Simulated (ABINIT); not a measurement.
# BaS (Fm-3m): G0W0 with ABINIT, start to end, part 2 of 2

Aim: the G0W0 gap of BaS (Fm-3m) on LDA, step by step.

ABINIT 10.8.3; LDA and many-body steps on it, plane waves. Known limits of the many-body steps: not at the basis limit; no spin-orbit coupling.

So far. Step 2 (Ground state): The gap is indirect, with the least direct gap 0.13 eV higher. Step 3 (Bands along the symmetry lines): The gap is 1.948 eV, as in the run before at this level.

**4. Empty states on the mesh, 4×4×4 mesh, 59 bands**

Level of this step: DFT, LDA, plane waves, norm-conserving pseudopotentials (ABINIT).

The sums over transitions need many empty states on a uniform mesh; this step solves for them.

run.abi reads:

```
acell 3*1.0 Angstrom
rprim 
  0.000000000000 3.193750000000 3.193750000000
  3.193750000000 0.000000000000 3.193750000000
  3.193750000000 3.193750000000 0.000000000000
ntypat 2
znucl 56 16
natom 2
typat 1 2
xred 
  0.000000000000 0.000000000000 0.000000000000
  0.500000000000 0.500000000000 0.500000000000
pp_dirpath "pseudos"
pseudos "Ba.upf, S.upf"
ecut 21
ngkpt 4 4 4
nshiftk 1
shiftk 0 0 0
kptopt 1
chksymbreak 0
irdden 1
istwfk *1
nband 59
prtvol 0
optdriver 6
gwr_task "HDIAGO"
paral_kgb 0
occopt 1
indata_prefix "in"
outdata_prefix "out"
tmpdata_prefix "tmp"
```

Started as:

```bash
$ OMP_NUM_THREADS=1 mpirun -n 4 abinit run.abi > log
```

Numbers of over 12 decimals in the logs are rounded to 6 here.

The log of the run:

```text
[banner, memory and clock lines left out]
.Version 10.8.3 of ABINIT. v10.8.2 released Aug 2026.

 Symmetries : space group Fm -3 m (#225); Bravais cF (face-center cubic)
[... echo of the input left out ...]
== DATASET  1 ==================================================================
-   mpi_nproc: 4, omp_nthreads: 1 (-1 if OMP is not activated)

--- !DatasetInfo
iteration_state: {dtset: 1, }
dimensions: {natom: 2, nkpt: 8, mband: 59, nsppol: 1, nspinor: 1, nspden: 1, mpw: 2085, }
cutoff_energies: {ecut:  21.0, pawecutdg:  -1.0, }
electrons: {nelect:   1.60000000E+01, charge:   0.00000000E+00, occopt:   1.00000000E+00, tsmear:   1.00000000E-02, }

.Using double precision arithmetic; gwpc =  8

- Reading GS density from: in_DEN

--- Pseudopotential description ------------------------------------------------
- Ba Generated using ONCVPSP code by D. R. Hamann
- 56.00000  10.00000  180309                  znucl, zion, pspdat
12 -1012 2 -1 1912                            pspcod,pspxc,lmax,lloc,mmax
     nproj     2     2     2
  pspatm : epsatm=   25.95172157
         --- l  ekb(1:nproj) -->
             0    6.668455    0.685657
             1    5.046948    0.410312
             2    2.551809    0.419281
 pspatm: atomic psp has been read  and splines computed

- S Generated using ONCVPSP code by D. R. Hamann
- 16.00000   6.00000  180309                  znucl, zion, pspdat
12 -1012 2 -1 1132                            pspcod,pspxc,lmax,lloc,mmax
     nproj     2     2     2
  pspatm : epsatm=    8.64647033
         --- l  ekb(1:nproj) -->
             0    6.829465    0.577472
             1    3.264508    0.889325
             2   -2.858321   -0.603195
 pspatm: atomic psp has been read  and splines computed

   5.53571070E+02                                ecore*ucvol(ha*bohr**3)

 Total charge density [el/Bohr^3]
)     Maximum=    2.2040E-01  at reduced coord.    0.1111    0.8333    0.9722
)     Minimum=    7.5538E-04  at reduced coord.    0.0000    0.0000    0.0000
   Integrated=    1.6000E+01

 === KS gaps after direct diagonalization ===
 Indirect band gap semiconductor
 Fundamental gap:     1.948 (eV)
   VBM:     3.496 (eV) at k: [ 0.0000E+00,  0.0000E+00,  0.0000E+00]
   CBM:     5.444 (eV) at k: [ 5.0000E-01,  5.0000E-01,  0.0000E+00]
 Direct gap:         2.079 (eV) at k: [ 5.0000E-01,  5.0000E-01,  0.0000E+00]

== END DATASET(S) ==============================================================

 -outvars: echo values of variables after computation  --------
           etotal      0.0000000000E+00
            nband          59
             nkpt           8
          spgroup         225
 [... the other variables as echoed above ...]

 Calculation completed.
```

The job ended after 29 s (4 MPI ranks of Arm Neoverse N1, shared host; peak memory 1.1 GiB).

Numbers from this step:

```
gap                                                           : 1.948 eV
k of the valence top                                          : 0, 0, 0
k of the conduction bottom                                    : 0.5, 0.5, 0
least direct gap                                              : 2.079 eV
k points computed                                             : 8
lowest point of the top converged band, above the valence top : 35.06 eV
```

On this mesh the gap is 1.948 eV.

**5. Screening, 4×4×4 mesh, 51 bands, screening to 106.1 eV**

The RPA dielectric matrix is built and inverted for each q.

This step: RPA screening on LDA, plane waves, norm-conserving pseudopotentials.

Edit run.abi of step 4 so:

```diff
@@ -20,10 +20,11 @@
 chksymbreak 0
-irdden 1
 istwfk *1
-nband 59
-prtvol 0
-optdriver 6
-gwr_task "HDIAGO"
-paral_kgb 0
 occopt 1
+irdwfk 1
+optdriver 3
+nband 51
+ecuteps 3.9
+inclvkb 2
+awtr 1
+symchi 1
 indata_prefix "in"
```

The log of the run:

```text
.Version 10.8.3 of ABINIT. v10.8.2 released Aug 2026.

 Symmetries : space group Fm -3 m (#225); Bravais cF (face-center cubic)
[... echo of the input left out ...]
== DATASET  1 ==================================================================
-   mpi_nproc: 4, omp_nthreads: 1 (-1 if OMP is not activated)

--- !DatasetInfo
iteration_state: {dtset: 1, }
dimensions: {natom: 2, nkpt: 8, mband: 51, nsppol: 1, nspinor: 1, nspden: 1, mpw: 2085, }
cutoff_energies: {ecut:  21.0, pawecutdg:  -1.0, }
electrons: {nelect:   1.60000000E+01, charge:   0.00000000E+00, occopt:   1.00000000E+00, tsmear:   1.00000000E-02, }

 SCREENING: Calculation of the susceptibility and dielectric matrices

 Based on a program developped by R.W. Godby, V. Olevano, G. Onida, and L. Reining.
 Incorporated in ABINIT by V. Olevano, G.-M. Rignanese, and M. Torrent.
.Using double precision arithmetic ; gwpc =  8

[... cell and pseudopotentials left out ...]
--------------------------------------------------------------------------------

 ==== K-mesh for the wavefunctions ====
 Number of points in the irreducible wedge :     8
[... list of points left out ...]
 Together with 48 symmetry operations and time-reversal symmetry
 yields    64 points in the full Brillouin Zone.

 ==== Q-mesh for the screening function ====
 Number of points in the irreducible wedge :     8
[... list of points left out ...]
 Together with 48 symmetry operations and time-reversal symmetry
 yields    64 points in the full Brillouin Zone.

 setmesh: FFT mesh size selected  =    25x   25x   25
          total number of points  =        15625

 vcoul_init : cutoff-mode = AUXILIARY_FUNCTION
 q-points for optical limit:   1
     1)      0.000010    0.000020    0.000030

- screening: taking advantage of time-reversal symmetry
- Maximum band index for partially occupied states nbvw = 8
- Remaining bands to be divided among processors   nbcw = 43
- Number of bands treated by each node ~10

 Number of electrons calculated from density =   16.0000; Expected =   16.0000
 average of density, n =  0.036391
 r_s =    1.8720
 omega_plasma =   18.4014 [eV]

 calculating chi0 at frequencies [eV] :
  1    0.000000E+00    0.000000E+00
  2    0.000000E+00    1.840140E+01

--------------------------------------------------------------------------------
  q-point number  1        q = ( 0.000000, 0.000000, 0.000000) [r.l.u.]
--------------------------------------------------------------------------------
[... chi0 elements left out ...]
 For q-point:  0.000010 0.000020 0.000030
  dielectric constant =   5.1294
  dielectric constant without local fields =   6.0215

  Average fulfillment of the sum rule on Im[epsilon] for q-point    1 :     67.69  [%]
[... wings left out ...]
  q-point number  2        q = ( 0.250000, 0.000000, 0.000000) [r.l.u.]
--------------------------------------------------------------------------------
[... chi0 elements left out ...]
  Average fulfillment of the sum rule on Im[epsilon] for q-point    2 :     86.51  [%]

 [... 6 further q-points ...]
```

The job ended after 16 s (4 MPI ranks; peak memory 0.46 GiB).

This step gave:

```yaml
eps_infinity_with_local_fields_on_this_mesh_along_the_program_s_q_direction: 5.129
the_same_without_local_fields: 6.021
plasma_frequency: 18.40 eV
plane_waves_in_the_screening_matrix: 169
```

Local fields lower ε∞ by 15 %.

**6. Self-energy, 4×4×4 mesh, 51 bands, screening to 106.1 eV**

The self-energy is evaluated for the states that the input lists, and the levels follow from it, in one-shot runs by the linearised quasiparticle equation.

This step: G0W0 on LDA, plane waves, norm-conserving pseudopotentials.

Edit run.abi of step 5 so:

```diff
@@ -23,8 +23,17 @@
 irdwfk 1
-optdriver 3
+optdriver 4
 nband 51
+gwcalctyp 0
+ecutsigx 21
+symsigma 1
+nkptgw 2
+kptgw 
+  0.0000000000 0.0000000000 0.0000000000
+  0.5000000000 0.5000000000 0.0000000000
+bdgw 
+  6 12
+  7 10
 ecuteps 3.9
-inclvkb 2
-awtr 1
-symchi 1
+irdscr 1
+ppmodel 1
 indata_prefix "in"
```

The log of the run:

```text
.Version 10.8.3 of ABINIT. v10.8.2 released Aug 2026.

 Symmetries : space group Fm -3 m (#225); Bravais cF (face-center cubic)
[... echo of the input left out ...]
== DATASET  1 ==================================================================
-   mpi_nproc: 4, omp_nthreads: 1 (-1 if OMP is not activated)

--- !DatasetInfo
iteration_state: {dtset: 1, }
dimensions: {natom: 2, nkpt: 8, mband: 51, nsppol: 1, nspinor: 1, nspden: 1, mpw: 2085, }
cutoff_energies: {ecut:  21.0, pawecutdg:  -1.0, }
electrons: {nelect:   1.60000000E+01, charge:   0.00000000E+00, occopt:   1.00000000E+00, tsmear:   1.00000000E-02, }

 SIGMA: Calculation of the GW corrections

 Based on a program developped by R.W. Godby, V. Olevano, G. Onida, and L. Reining.
 Incorporated in ABINIT by V. Olevano, G.-M. Rignanese, and M. Torrent.
.Using double precision arithmetic ; gwpc =  8

[... cell and pseudopotentials left out ...]
--------------------------------------------------------------------------------

 ==== K-mesh for the wavefunctions ====
 Number of points in the irreducible wedge :     8
[... list of points left out ...]
 Together with 48 symmetry operations and time-reversal symmetry
 yields    64 points in the full Brillouin Zone.

 ==== Q-mesh for screening function ====
 Number of points in the irreducible wedge :     8
[... list of points left out ...]
 Together with 48 symmetry operations and time-reversal symmetry
 yields    64 points in the full Brillouin Zone.

 vcoul_init : cutoff-mode = AUXILIARY_FUNCTION
 q-points for optical limit:   1
     1)      0.000010    0.000020    0.000030
 setmesh: FFT mesh size selected  =    36x   36x   36
          total number of points  =        46656

 Number of electrons calculated from density =   16.0000; Expected =   16.0000
 average of density, n =  0.036391
 r_s =    1.8720
 omega_plasma =   18.4014 [eV]

 === KS Band Gaps ===
  >>>> For spin  1
   Minimum direct gap =   2.0788 [eV], located at k-point      :   0.5000  0.5000  0.0000
   Fundamental gap    =   1.9480 [eV], Top of valence bands at :   0.0000  0.0000  0.0000
                                       Bottom of conduction at :   0.5000  0.5000  0.0000
 SIGMA fundamental parameters:
 PLASMON POLE MODEL  1
 number of plane-waves for SigmaX                 2085
 number of plane-waves for SigmaC and W            169
 number of plane-waves for wavefunctions          2085
 number of bands                                    51
 number of independent spin polarizations            1
 number of spinorial components                      1
 number of k-points in IBZ                           8
 number of q-points in IBZ                           8
 number of symmetry operations                      48
 number of k-points in BZ                           64
 number of q-points in BZ                           64
 number of frequencies for dSigma/dE                 9
 frequency step for dSigma/dE [eV]                0.25
 number of omega for Sigma on real axis              0
 max omega for Sigma on real axis  [eV]           0.00
 zcut for avoiding poles [eV]                     0.10

 EPSILON^-1 parameters (SCR file):
 dimension of the eps^-1 matrix on file            169
 dimension of the eps^-1 matrix used               169
 number of plane-waves for wavefunctions          2085
 number of bands                                    51
 number of q-points in IBZ                           8
 number of frequencies                               2
 number of real frequencies                          1
 number of imag frequencies                          1

 matrix elements of self-energy operator (all in [eV])

 Perturbative Calculation

--- !SelfEnergy_ee
iteration_state: {dtset: 1, }
kpoint     : [   0.000,    0.000,    0.000, ]
spin       : 1
KS_gap     :    3.322
QP_gap     :    4.731
Delta_QP_KS:    1.409
data: !SigmaeeData |
     Band     E0 <VxcDFT>   SigX SigC(E0)      Z dSigC/dE  Sig(E)    E-E0       E
        6   3.496 -12.514 -15.654   2.308   0.770  -0.299 -13.155  -0.640   2.856
        7   3.496 -12.514 -15.654   2.308   0.770  -0.299 -13.155  -0.640   2.856
        8   3.496 -12.514 -15.654   2.308   0.770  -0.299 -13.155  -0.640   2.856
        9   6.819  -8.443  -4.101  -3.405   0.820  -0.219  -7.674   0.769   7.588
       10   7.243  -9.197  -4.489  -3.464   0.821  -0.218  -8.176   1.021   8.264
       11   7.243  -9.197  -4.489  -3.464   0.821  -0.218  -8.176   1.021   8.264
       12   7.243  -9.197  -4.489  -3.464   0.821  -0.218  -8.176   1.021   8.264

--- !SelfEnergy_ee
iteration_state: {dtset: 1, }
kpoint     : [   0.500,    0.500,    0.000, ]
spin       : 1
KS_gap     :    2.079
QP_gap     :    3.538
Delta_QP_KS:    1.459
data: !SigmaeeData |
     Band     E0 <VxcDFT>   SigX SigC(E0)      Z dSigC/dE  Sig(E)    E-E0       E
        7   3.366 -12.450 -15.646   2.347   0.772  -0.296 -13.105  -0.655   2.710
        8   3.366 -12.450 -15.646   2.347   0.772  -0.296 -13.105  -0.655   2.710
        9   5.444  -8.311  -4.177  -3.158   0.824  -0.214  -7.507   0.804   6.248
       10   9.358 -10.044  -4.958  -3.708   0.814  -0.229  -8.922   1.122  10.480

== END DATASET(S) ==============================================================
================================================================================

 -outvars: echo values of variables after computation  --------
           etotal      0.0000000000E+00
            nband          51
             nkpt           8
          spgroup         225
 [... the other variables as echoed above ...]

 Calculation completed.
```

Wall time 7.3 s (4 MPI ranks); peak memory 0.49 GiB; 29 s of CPU time.

Numbers from this step:

| Quantity | Value |
| --- | --- |
| G0W0 gap on the points computed | 3.392 eV |
| starting gap on the mesh | 1.948 eV |
| k of the valence top | 0, 0, 0 |
| k of the conduction bottom | 0.5, 0.5, 0 |
| Z at the valence top | 0.77 |
| Z at the conduction bottom | 0.824 |
| least direct G0W0 gap on the computed points | 3.538 eV |

The gap on the mesh goes from 1.95 eV to 3.39 eV, a correction of +1.44 eV.

Limits: finite bands, cutoff and mesh; no spin-orbit coupling. v1 is the top filled band, c1 the lowest empty one. The levels before and after the correction (eV, zero at the valence-band top of each column):

|  | conduction bottom | valence top |
| --- | --- | --- |
| Kohn-Sham | 1.95 | 0.00 |
| G0W0 | 3.39 | 0.00 |

|  | level | energy (eV) |
| --- | --- | --- |
| Kohn-Sham | Γ v3-v1 | 0.000 |
| Kohn-Sham | Γ c1 | 3.322 |
| Kohn-Sham | Γ c2-c4 | 3.747 |
| Kohn-Sham | (0.5 0.5 0) v2-v1 | -0.131 |
| Kohn-Sham | (0.5 0.5 0) c1 | 1.948 |
| Kohn-Sham | (0.5 0.5 0) c2 | 5.861 |
| G0W0 | Γ v3-v1 | 0.000 |
| G0W0 | Γ c1 | 4.732 |
| G0W0 | Γ c2-c4 | 5.408 |
| G0W0 | (0.5 0.5 0) v2-v1 | -0.146 |
| G0W0 | (0.5 0.5 0) c1 | 3.392 |
| G0W0 | (0.5 0.5 0) c2 | 7.624 |

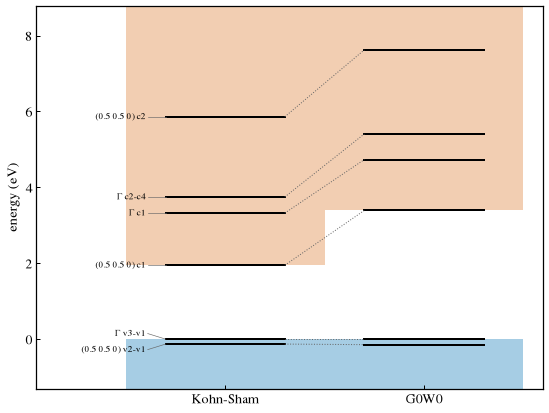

Levels before and after the correction. Shaded: valence and conduction bands.

**7. Where the time went**

Times are wall times on 4 MPI ranks of Arm Neoverse N1, shared host, good to a factor of about two.

| step | time | share | memory (GiB) |
| --- | --- | --- | --- |
| ground state | 8.4 s | 12 % | 0.27 |
| bands along the symmetry lines | 13 s | 17 % | 0.26 |
| empty states on the mesh | 29 s | 39 % | 1.1 |
| screening | 16 s | 21 % | 0.46 |
| self-energy | 7.3 s | 10 % | 0.49 |

**8. Outcome**

```yaml
lda_gap: 1.95 eV, indirect
g0w0_gap_on_the_mesh: 3.39 eV
gw_settings: 4×4×4 mesh, 51 bands, screening to 106.1 eV, Godby-Needs plasmon pole
known_limits: not at the basis limit; no spin-orbit coupling
```

**Reading.** G0W0 moves the gap on the mesh from 1.95 eV to 3.39 eV (+1.44 eV), with Z of 0.77 and 0.82 at the edges. Local fields lower the RPA ε∞ on this mesh from 6.02 to 5.13. Only 2 of the mesh's irreducible points were corrected, so a valley elsewhere could overtake. The dearest step here is «empty states on the mesh». Bands and cutoff are finite, so the gap is not at the basis limit. The miss can reach some tenths of an eV and take either sign; the mesh is an error of its own. In the G0W0 run levels were corrected at 2 k points alone, so a gap called «on the mesh» is the least over those, and an edge elsewhere would be missed. The many-body steps are scalar-relativistic: spin-orbit coupling is not in them.

[Paths, hosts, dates, memory and timing lines, banners, echoed tables and standing remarks are left out of the program output.]

[Logs are printed without paths, hosts, clocks, repeated set-up lines and the standing remarks that a program may print on its own settings, such as how far it seeks lower states.]

[Runs of the session that timed out or met a known fault of the program may be left out.]

[Hosts, paths, dates, database ids (printed as entryN), source tags and the programs' standing remarks are cut or masked in the printed files.]

[G0W0 gaps are taken among the corrected bands and points alone; a level outside them can change the order at an edge.]

[Where the unnamed code stands beside ABINIT at settings called matched, ABINIT's density can come from a denser mesh and the files from another edition; pairs whose starting gaps differed by over 0.03 eV were left out, so agreement reads better than it is.]
